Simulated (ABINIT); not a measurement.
**Quasiparticle gap of KCl (Pm-3m) in ABINIT**

Wanted: ground state, empty states, screening and self-energy for KCl (Pm-3m).

Calculated with ABINIT 10.8.3; LDA and many-body steps on it, plane waves.

### Step 1. Set-up

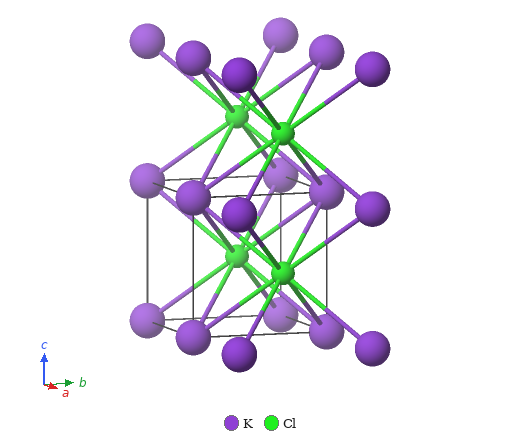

Start, viewed slightly off an axis; potassium purple, chlorine green. 2×1×2 cells are drawn. Some periodic images of atoms are drawn too.

As a file:

```cif
data_structure
_symmetry_space_group_name_H-M 'P 1'
_symmetry_Int_Tables_number 1
_cell_length_a 3.8392
_cell_length_b 3.8392
_cell_length_c 3.8392
_cell_angle_alpha 90.000
_cell_angle_beta 90.000
_cell_angle_gamma 90.000
_cell_volume 56.59
loop_
_atom_site_label
_atom_site_type_symbol
_atom_site_fract_x
_atom_site_fract_y
_atom_site_fract_z
_atom_site_occupancy
K1 K 0.00000 0.00000 0.00000 1
Cl2 Cl 0.50000 0.50000 0.50000 1
```

The cell and positions are those that the Materials Project relaxed with its own functionals (PBE, PBE+U or r2SCAN), kept fixed. This is not the form that KCl usually takes at ambient conditions.

### Step 2. Ground state

This step: ABINIT 10.8.3; DFT, LDA, plane waves, norm-conserving pseudopotentials.

The ground-state density comes first.

Contents of run.abi:

```
acell 3*1.0 Angstrom
rprim 
  3.839196000000 0.000000000000 0.000000000000
  0.000000000000 3.839196000000 0.000000000000
  0.000000000000 0.000000000000 3.839196000000
ntypat 2
znucl 19 17
natom 2
typat 1 2
xred 
  0.000000000000 0.000000000000 0.000000000000
  0.500000000000 0.500000000000 0.500000000000
pp_dirpath "pseudos"
pseudos "K.upf, Cl.upf"
ecut 32
ngkpt 6 6 6
nshiftk 1
shiftk 0 0 0
kptopt 1
chksymbreak 0
nband 13
occopt 1
tolvrs 1e-10
nstep 60
prtwf 0
optforces 0
optstress 0
indata_prefix "in"
outdata_prefix "out"
tmpdata_prefix "tmp"
```

The run is started by

```
$ OMP_NUM_THREADS=1 mpirun -n 4 abinit run.abi > log
```

Numbers of over 12 decimals in the logs are rounded to 6 here.

What it wrote:

```text
.Version 10.8.3 of ABINIT. v10.8.2 released Aug 2026.

 Symmetries : space group Pm -3 m (#221); Bravais cP (primitive cubic)
================================================================================
 Values of the parameters that define the memory need of the present run
     intxc =       0    ionmov =       0      iscf =       7    lmnmax =       6
     lnmax =       6     mgfft =      40  mpssoang =       3    mqgrid =    3001
     natom =       2  nloc_mem =       1    nspden =       1   nspinor =       1
    nsppol =       1      nsym =      48    n1xccc =    2501    ntypat =       2
    occopt =       1   xclevel =       1
-    mband =          13        mffmem =           1         mkmem =           5
       mpw =        3328          nfft =       64000          nkpt =          20
================================================================================
  Rough estimation (10% accuracy) of disk space for files :
================================================================================

--------------------------------------------------------------------------------
------------- Echo of variables that govern the present computation ------------
--------------------------------------------------------------------------------
 -outvars: echo values of preprocessed input variables --------
            acell      1.8897261259E+00  1.8897261259E+00  1.8897261259E+00 Bohr

      chksymbreak           0
             ecut      3.20000000E+01 Hartree
-          fftalg         312

              ixc       -1012
              kpt      0.00000000E+00  0.00000000E+00  0.00000000E+00
                       1.66666667E-01  0.00000000E+00  0.00000000E+00
                       3.33333333E-01  0.00000000E+00  0.00000000E+00
                       5.00000000E-01  0.00000000E+00  0.00000000E+00
                       1.66666667E-01  1.66666667E-01  0.00000000E+00
                       3.33333333E-01  1.66666667E-01  0.00000000E+00
                       5.00000000E-01  1.66666667E-01  0.00000000E+00
                       3.33333333E-01  3.33333333E-01  0.00000000E+00
                       5.00000000E-01  3.33333333E-01  0.00000000E+00
   [... 9 further rows ...]
                       5.00000000E-01  5.00000000E-01  3.33333333E-01
                       5.00000000E-01  5.00000000E-01  5.00000000E-01
         kptrlatt        6    0    0      0    6    0      0    0    6
          kptrlen      4.35301739E+01
P           mkmem           5
            natom           2
            nband          13
            ngfft          40      40      40
             nkpt          20
            nstep          60
             nsym          48
           ntypat           2
              occ      2.000000  2.000000  2.000000  2.000000  2.000000  2.000000
                       2.000000  2.000000  0.000000  0.000000  0.000000  0.000000
                       0.000000
        optforces           0
        optstress           0
            prtwf           0
            rprim      3.8391960000E+00  0.0000000000E+00  0.0000000000E+00
[...]
spgroup         221

           tolvrs      1.00000000E-10

             xred      0.0000000000E+00  0.0000000000E+00  0.0000000000E+00
[...]
znucl       19.00000   17.00000

================================================================================

 chkinp: Checking input parameters for consistency.

================================================================================
== DATASET  1 ==================================================================
-   mpi_nproc: 4, omp_nthreads: 1 (-1 if OMP is not activated)

--- !DatasetInfo
iteration_state: {dtset: 1, }
dimensions: {natom: 2, nkpt: 20, mband: 13, nsppol: 1, nspinor: 1, nspden: 1, mpw: 3328, }
cutoff_energies: {ecut:  32.0, pawecutdg:  -1.0, }
electrons: {nelect:   1.60000000E+01, charge:   0.00000000E+00, occopt:   1.00000000E+00, tsmear:   1.00000000E-02, }

 Real(R)+Recip(G) space primitive vectors, cartesian coordinates (Bohr,Bohr^-1):
 R(1)=  7.2550290  0.0000000  0.0000000  G(1)=  0.1378354  0.0000000  0.0000000
 R(2)=  0.0000000  7.2550290  0.0000000  G(2)=  0.0000000  0.1378354  0.0000000
 R(3)=  0.0000000  0.0000000  7.2550290  G(3)=  0.0000000  0.0000000  0.1378354
 Unit cell volume ucvol=  3.8187168E+02 bohr^3
 Angles (23,13,12)=  9.00000000E+01  9.00000000E+01  9.00000000E+01 degrees

 getcut: wavevector=  0.0000  0.0000  0.0000  ngfft=  40  40  40
         ecut(hartree)=     32.000   => boxcut(ratio)=   2.16511

--- Pseudopotential description ------------------------------------------------
- K Generated using ONCVPSP code by D. R. Hamann
- 19.00000   9.00000  180309                  znucl, zion, pspdat
12 -1012 2 -1 2170                            pspcod,pspxc,lmax,lloc,mmax
     nproj     2     2     2
  pspatm : epsatm=    8.21740868
         --- l  ekb(1:nproj) -->
[...]
pspatm: atomic psp has been read  and splines computed

- Cl Generated using ONCVPSP code by D. R. Hamann
- 17.00000   7.00000  180309                  znucl, zion, pspdat
12 -1012 2 -1 1016                            pspcod,pspxc,lmax,lloc,mmax
     nproj     2     2     2
  pspatm : epsatm=    8.88507506
         --- l  ekb(1:nproj) -->
[...]
2   -2.920207   -0.831515
 pspatm: atomic psp has been read  and splines computed

   2.73639740E+02                                ecore*ucvol(ha*bohr**3)
--------------------------------------------------------------------------------

_setup2: Arith. and geom. avg. npw (full set) are    3301.514    3301.483

================================================================================

--- !BeginCycle
iteration_state: {dtset: 1, }
solver: {iscf: 7, nstep: 60, nline: 4, wfoptalg: 0, }
tolerances: {tolvrs: 1.00E-10, }

     iter   Etot(hartree)      deltaE(h)  residm     vres2
 ETOT  1  -46.435594694202    -4.644E+01 5.060E-02 1.031E+02
 ETOT  2  -46.459385487585    -2.379E-02 4.503E-03 4.712E+00
 ETOT  3  -46.460545037067    -1.160E-03 2.289E-03 1.244E+00
 ETOT  4  -46.460658283825    -1.132E-04 1.527E-03 7.786E-03
 ETOT  5  -46.460658688442    -4.046E-07 1.568E-03 4.558E-05
 ETOT  6  -46.460658691367    -2.925E-09 1.418E-03 5.375E-07
 ETOT  7  -46.460658691436    -6.913E-11 1.142E-03 1.012E-08
 ETOT  8  -46.460658691437    -1.428E-12 7.525E-04 1.082E-09
 ETOT  9  -46.460658691437    -2.771E-13 5.037E-04 9.001E-12

 At SCF step    9       vres2   =  9.00E-12 < tolvrs=  1.00E-10 =>converged.

--- !ResultsGS
iteration_state: {dtset: 1, }
comment   : Summary of ground state results
lattice_vectors:
- [  7.2550290,   0.0000000,   0.0000000, ]
- [  0.0000000,   7.2550290,   0.0000000, ]
- [  0.0000000,   0.0000000,   7.2550290, ]
lattice_lengths: [   7.25503,    7.25503,    7.25503, ]
lattice_angles: [ 90.000,  90.000,  90.000, ] # degrees, (23, 13, 12)
lattice_volume:   3.8187168E+02
convergence: {deltae: -2.771E-13, res2:  9.001E-12, residm:  5.037E-04, diffor:  0.000E+00, }
etotal    :  -4.64606587E+01
entropy   :   0.00000000E+00
fermie    :   2.60130862E-02
cartesian_stress_tensor: null
pressure_GPa: null
xred      :
- [  0.0000E+00,   0.0000E+00,   0.0000E+00,  K]
- [  5.0000E-01,   5.0000E-01,   5.0000E-01, Cl]
cartesian_forces: null
force_length_stats: {min: null, max: null, mean: null, }

 Integrated electronic density in atomic spheres:
 ------------------------------------------------
 Atom  Sphere_radius  Integrated_density
    1        2.00000          6.89099632
    2        2.00000          5.01833095
================================================================================

 ----iterations are completed or convergence reached----

 Mean square residual over all n,k,spin=   77.357E-07; max=  50.371E-05
 reduced coordinates (array xred) for    2 atoms
       0.000000000000      0.000000000000      0.000000000000
       0.500000000000      0.500000000000      0.500000000000
 rms dE/dt=  0.0000E+00; max dE/dt=  0.0000E+00; dE/dt below (all hartree)
    1       0.000000000000      0.000000000000      0.000000000000
    2       0.000000000000      0.000000000000      0.000000000000

 cartesian coordinates (angstrom) at end:
    1      0.000000     0.000000     0.000000
    2      1.919598     1.919598     1.919598
 length scales=  1.889726125908  1.889726125908  1.889726125908 bohr
              =  1.000000000000  1.000000000000  1.000000000000 angstroms
 prteigrs : about to open file out_EIG
 Fermi (or HOMO) energy (hartree) =   0.02601   Average Vxc (hartree)=  -0.32109
 Eigenvalues (hartree) for nkpt=  20  k points:
 kpt#   1, nband= 13, wtk=  0.00463, kpt=  0.0000  0.0000  0.0000 (reduced coord)
  -0.99284   -0.43363   -0.38930   -0.38930   -0.38930    0.01825    0.01825    0.01825
   0.18639    0.25542    0.25542    0.40877    0.40877
 prteigrs : prtvol=0 or 1, do not print more k-points.

--- !EnergyTerms
iteration_state     : {dtset: 1, }
comment             : Components of total free energy in Hartree
kinetic             :  1.58091470027538E+01
hartree             :  8.71835385461227E+00
xc                  : -1.06968220018797E+01
Ewald energy        : -3.23839233180863E+01
psp_core            :  7.16575100630617E-01
local_psp           : -3.51720662358452E+01
non_local_psp       :  6.54807690637701E+00
total_energy        : -4.64606586914374E+01
total_energy_eV     : -1.26425892889540E+03
band_energy         : -5.21785848731958E+00

== END DATASET(S) ==============================================================
================================================================================

 -outvars: echo values of variables after computation  --------
           etotal     -4.6460658691E+01
            nband          13
             nkpt          20
          spgroup         221
 [... the other variables as echoed above ...]

 Calculation completed.
```

Elapsed: 6.9 s, on 4 MPI ranks of Arm Neoverse V2, shared host; peak memory 0.29 GiB.

This step gave:

```yaml
total_energy: -1264.2589 eV
gap: 4.364 eV
k_of_the_valence_top: 0.5, 0.5, 0
k_of_the_conduction_bottom: 0, 0, 0
least_direct_gap: 4.575 eV
```

The gap is indirect, with the least direct gap 0.21 eV higher.

### Step 3. Bands along the symmetry lines

The cheap functional maps the bands first; the places of the edges decide which points the dearer methods must see.

Contents of run.abi:

```
acell 3*1.0 Angstrom
rprim 
  3.839196000000 0.000000000000 0.000000000000
  0.000000000000 3.839196000000 0.000000000000
  0.000000000000 0.000000000000 3.839196000000
ntypat 2
znucl 19 17
natom 2
typat 1 2
xred 
  0.000000000000 0.000000000000 0.000000000000
  0.500000000000 0.500000000000 0.500000000000
pp_dirpath "pseudos"
pseudos "K.upf, Cl.upf"
ecut 32
iscf -2
irdden 1
kptopt 0
nkpt 50
kpt 
  0.00000000 0.00000000 0.00000000
  0.00000000 0.06250000 0.00000000
  0.00000000 0.12500000 0.00000000
  0.00000000 0.18750000 0.00000000
  0.00000000 0.25000000 0.00000000
  0.00000000 0.31250000 0.00000000
  0.00000000 0.37500000 0.00000000
  0.00000000 0.43750000 0.00000000
  0.00000000 0.50000000 0.00000000
  0.06250000 0.50000000 0.00000000
  0.12500000 0.50000000 0.00000000
  0.18750000 0.50000000 0.00000000
  0.25000000 0.50000000 0.00000000
  0.31250000 0.50000000 0.00000000
  0.37500000 0.50000000 0.00000000
  0.43750000 0.50000000 0.00000000
  0.50000000 0.50000000 0.00000000
  0.43750000 0.43750000 0.00000000
  0.37500000 0.37500000 0.00000000
  0.31250000 0.31250000 0.00000000
  0.25000000 0.25000000 0.00000000
  0.18750000 0.18750000 0.00000000
  0.12500000 0.12500000 0.00000000
  0.06250000 0.06250000 0.00000000
  0.00000000 0.00000000 0.00000000
  0.06250000 0.06250000 0.06250000
  0.12500000 0.12500000 0.12500000
  0.18750000 0.18750000 0.18750000
  0.25000000 0.25000000 0.25000000
  0.31250000 0.31250000 0.31250000
  0.37500000 0.37500000 0.37500000
  0.43750000 0.43750000 0.43750000
  0.50000000 0.50000000 0.50000000
  0.43750000 0.50000000 0.43750000
  0.37500000 0.50000000 0.37500000
  0.31250000 0.50000000 0.31250000
  0.25000000 0.50000000 0.25000000
  0.18750000 0.50000000 0.18750000
  0.12500000 0.50000000 0.12500000
  0.06250000 0.50000000 0.06250000
  0.00000000 0.50000000 0.00000000
  0.50000000 0.50000000 0.50000000
  0.50000000 0.50000000 0.43750000
  0.50000000 0.50000000 0.37500000
  0.50000000 0.50000000 0.31250000
  0.50000000 0.50000000 0.25000000
  0.50000000 0.50000000 0.18750000
  0.50000000 0.50000000 0.12500000
  0.50000000 0.50000000 0.06250000
  0.50000000 0.50000000 0.00000000
istwfk *1
nband 15
nbdbuf 2
tolwfr 1e-08
nstep 40
prtwf 0
prtvol 0
indata_prefix "in"
outdata_prefix "out"
tmpdata_prefix "tmp"
```

What it wrote:

```text
.Version 10.8.3 of ABINIT. v10.8.2 released Aug 2026.

 Symmetries : space group Pm -3 m (#221); Bravais cP (primitive cubic)
[... echo of the input left out ...]
== DATASET  1 ==================================================================
-   mpi_nproc: 4, omp_nthreads: 1 (-1 if OMP is not activated)

--- !DatasetInfo
iteration_state: {dtset: 1, }
dimensions: {natom: 2, nkpt: 50, mband: 15, nsppol: 1, nspinor: 1, nspden: 1, mpw: 3362, }
cutoff_energies: {ecut:  32.0, pawecutdg:  -1.0, }
electrons: {nelect:   1.60000000E+01, charge:   0.00000000E+00, occopt:   1.00000000E+00, tsmear:   1.00000000E-02, }

 Real(R)+Recip(G) space primitive vectors, cartesian coordinates (Bohr,Bohr^-1):
 R(1)=  7.2550290  0.0000000  0.0000000  G(1)=  0.1378354  0.0000000  0.0000000
 R(2)=  0.0000000  7.2550290  0.0000000  G(2)=  0.0000000  0.1378354  0.0000000
 R(3)=  0.0000000  0.0000000  7.2550290  G(3)=  0.0000000  0.0000000  0.1378354
 Unit cell volume ucvol=  3.8187168E+02 bohr^3
 Angles (23,13,12)=  9.00000000E+01  9.00000000E+01  9.00000000E+01 degrees

 getcut: wavevector=  0.0000  0.0000  0.0000  ngfft=  40  40  40
         ecut(hartree)=     32.000   => boxcut(ratio)=   2.16511

--- Pseudopotential description ------------------------------------------------
- K Generated using ONCVPSP code by D. R. Hamann
- 19.00000   9.00000  180309                  znucl, zion, pspdat
12 -1012 2 -1 2170                            pspcod,pspxc,lmax,lloc,mmax
     nproj     2     2     2
  pspatm : epsatm=    8.21740868
         --- l  ekb(1:nproj) -->
             0   10.940065    0.829722
             1    4.437415    0.568178
             2   -3.386874   -1.066382
 pspatm: atomic psp has been read  and splines computed

- Cl Generated using ONCVPSP code by D. R. Hamann
- 17.00000   7.00000  180309                  znucl, zion, pspdat
12 -1012 2 -1 1016                            pspcod,pspxc,lmax,lloc,mmax
     nproj     2     2     2
  pspatm : epsatm=    8.88507506
         --- l  ekb(1:nproj) -->
[...]
pspatm: atomic psp has been read  and splines computed

--------------------------------------------------------------------------------

================================================================================
 prteigrs : about to open file out_EIG
 Non-SCF case, kpt    1 (  0.00000  0.00000  0.00000), residuals and eigenvalues=
  4.85E-09  6.34E-09  4.28E-09  5.18E-09  6.34E-09  1.88E-09  4.35E-09  6.95E-09
  5.13E-09  3.24E-09  7.18E-09  5.37E-09  9.35E-09  1.16E-07  5.96E-08
 -9.9284E-01 -4.3363E-01 -3.8930E-01 -3.8930E-01 -3.8930E-01  1.8248E-02
  1.8248E-02  1.8248E-02  1.8639E-01  2.5542E-01  2.5542E-01  4.0877E-01
[...]
Non-SCF case, kpt    2 (  0.00000  0.06250  0.00000), residuals and eigenvalues=
  8.67E-09  8.73E-09  2.09E-09  9.53E-09  5.72E-09  9.88E-09  1.44E-09  4.10E-09
[...]
2.70E-09  1.66E-09  2.74E-09  4.09E-09  7.22E-09  7.75E-09  3.98E-09  6.90E-09
  6.52E-09  7.48E-09  8.41E-09  7.05E-10  2.71E-09  3.94E-09  2.61E-06
[...]
Non-SCF case, kpt   49 (  0.50000  0.50000  0.06250), residuals and eigenvalues=
[...]
Non-SCF case, kpt   50 (  0.50000  0.50000  0.00000), residuals and eigenvalues=
[...]
-9.9137E-01 -4.2364E-01 -3.9806E-01 -3.9806E-01 -3.8716E-01 -1.9373E-02
 -1.9373E-02  2.6013E-02  2.3942E-01  2.8218E-01  3.4513E-01  3.4513E-01
[...]
--- !ResultsGS
iteration_state: {dtset: 1, }
comment   : Summary of ground state results
lattice_vectors:
- [  7.2550290,   0.0000000,   0.0000000, ]
- [  0.0000000,   7.2550290,   0.0000000, ]
- [  0.0000000,   0.0000000,   7.2550290, ]
lattice_lengths: [   7.25503,    7.25503,    7.25503, ]
lattice_angles: [ 90.000,  90.000,  90.000, ] # degrees, (23, 13, 12)
lattice_volume:   3.8187168E+02
convergence: {deltae:  0.000E+00, res2:  0.000E+00, residm:  9.992E-09, diffor:  0.000E+00, }
etotal    :  -4.64606587E+01
entropy   :   0.00000000E+00
fermie    :   2.60130862E-02
cartesian_stress_tensor: null
pressure_GPa: null
xred      :
- [  0.0000E+00,   0.0000E+00,   0.0000E+00,  K]
- [  5.0000E-01,   5.0000E-01,   5.0000E-01, Cl]
cartesian_forces: null
force_length_stats: {min: null, max: null, mean: null, }

 Integrated electronic density in atomic spheres:
 ------------------------------------------------
 Atom  Sphere_radius  Integrated_density
[...]
================================================================================

 ----iterations are completed or convergence reached----

 Mean square residual over all n,k,spin=   57.762E-10; max=  99.924E-10
 reduced coordinates (array xred) for    2 atoms
       0.000000000000      0.000000000000      0.000000000000
       0.500000000000      0.500000000000      0.500000000000

 cartesian coordinates (angstrom) at end:
    1      0.000000     0.000000     0.000000
    2      1.919598     1.919598     1.919598
 length scales=  1.889726125908  1.889726125908  1.889726125908 bohr
              =  1.000000000000  1.000000000000  1.000000000000 angstroms
 prteigrs : about to open file out_EIG
 Eigenvalues (hartree) for nkpt=  50  k points:
 kpt#   1, nband= 15, wtk=  1.00000, kpt=  0.0000  0.0000  0.0000 (reduced coord)
[...]
kpt#   2, nband= 15, wtk=  1.00000, kpt=  0.0000  0.0625  0.0000 (reduced coord)
[...]
kpt#   3, nband= 15, wtk=  1.00000, kpt=  0.0000  0.1250  0.0000 (reduced coord)
[...]
kpt#  49, nband= 15, wtk=  1.00000, kpt=  0.5000  0.5000  0.0625 (reduced coord)
  -0.99135   -0.42345   -0.39798   -0.39798   -0.38751   -0.01955   -0.01955    0.02361
   0.24198    0.28624    0.34441    0.34441    0.42465    0.42465    0.46385
 kpt#  50, nband= 15, wtk=  1.00000, kpt=  0.5000  0.5000  0.0000 (reduced coord)
  -0.99137   -0.42364   -0.39806   -0.39806   -0.38716   -0.01937   -0.01937    0.02601
   0.23942    0.28218    0.34513    0.34513    0.42653    0.42654    0.46371

== END DATASET(S) ==============================================================
================================================================================

 -outvars: echo values of variables after computation  --------
            nband          15
             nkpt          50
          spgroup         221
 [... the other variables as echoed above ...]

 Calculation completed.
```

It took 11 s on 4 MPI ranks; peak memory 0.28 GiB.

Numbers from this step:

```yaml
gap: 4.364 eV
k_of_the_valence_top: 0.5, 0.5, 0
k_of_the_conduction_bottom: 0, 0, 0
least_direct_gap: 4.575 eV
```

The gap is 4.364 eV, as in the run before at this level.

The electronic bands at the labelled points (eV, zero at the top of the highest filled band; v1 is the highest filled band, c1 the lowest empty one):

```
    point      v4     v3     v2     v1    c1    c2    c3     c4
        Γ  -11.30  -0.21  -0.21  -0.21  4.36  6.24  6.24  10.42
        X  -11.16  -1.85  -0.22  -0.22  7.30  7.61  7.90   9.78
        M  -11.24  -1.23  -1.23   0.00  5.81  6.97  8.68   8.68
        Γ  -11.30  -0.21  -0.21  -0.21  4.36  6.24  6.24  10.42
        R  -11.48  -1.37  -1.37  -1.37  8.41  8.41  8.41   9.64
        X  -11.16  -1.85  -0.22  -0.22  7.30  7.61  7.90   9.78
jump to R  -11.48  -1.37  -1.37  -1.37  8.41  8.41  8.41   9.64
        M  -11.24  -1.23  -1.23   0.00  5.81  6.97  8.68   8.68
```

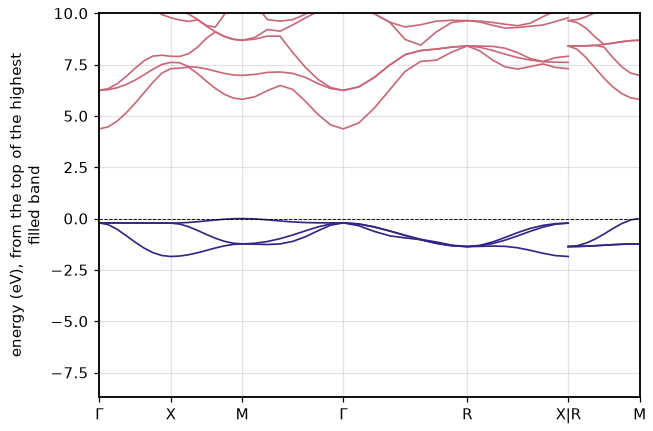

Electronic bands along the path; lines of filled and empty bands in two colours.

[end of part 1 of 2]

[Paths, hosts, dates, memory and timing lines, banners, echoed tables and standing remarks are left out of the program output.]

[Logs are printed without paths, hosts, clocks, repeated set-up lines and the standing remarks that a program may print on its own settings, such as how far it seeks lower states.]

[Runs of the session that timed out or met a known fault of the program may be left out.]

[Hosts, paths, dates, database ids (printed as entryN), source tags and the programs' standing remarks are cut or masked in the printed files.]

[G0W0 gaps are taken among the corrected bands and points alone; a level outside them can change the order at an edge.]

[Where the unnamed code stands beside ABINIT at settings called matched, ABINIT's density can come from a denser mesh and the files from another edition; pairs whose starting gaps differed by over 0.03 eV were left out, so agreement reads better than it is.]
